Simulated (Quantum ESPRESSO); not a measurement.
# Bands of CsH along high-symmetry lines

CsH, cubic, space group Fm3̄m (No. 225); a = 6.376 Å. The plot shows bands computed with PBEsol in Quantum ESPRESSO (a plane-wave cutoff of 871 eV). Dots are the computed points. Zero is the top of the valence band.

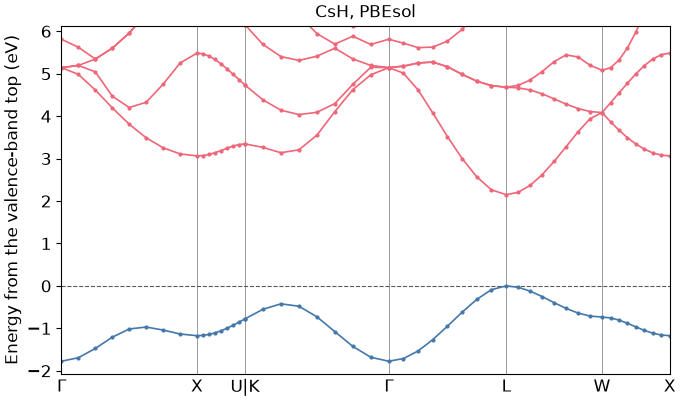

Both band edges lie at L on this path. The smallest gap on the path, 2.15 eV, is a vertical one to within 0.01 eV. The uppermost valence band stands alone and spans 1.8 eV. PBEsol as a rule gives too small a gap, so the measured one is probably larger. The run leaves out spin–orbit coupling, which splits some of these bands by up to a few tenths of an eV.

```
point  highest filled (eV)  lowest empty (eV)  difference (eV)
    Γ                −1.78               5.14             6.92
    X                −1.17               3.06             4.24
    U                −0.78               3.35             4.12
    K                −0.78               3.35             4.12
    L                 0.00               2.15             2.15
    W                −0.74               4.08             4.82
```

Measured cost of this study's runs, whether or not they are used above (Quantum ESPRESSO's pw.x, PBEsol, CsH, 2 atoms, cutoff 64 Ry), all on 4 MPI ranks of Arm Neoverse V1, shared host:

| run | k-mesh | wall time |
| --- | --- | --- |
| SCF | 6×6×6 | 4.7 s |
| bands at fixed density | – | 7.2 s |

Each time is that of one step. Some steps read the files of earlier runs, which need not all be listed here.

[This study's Quantum ESPRESSO runs used version 7.5.]
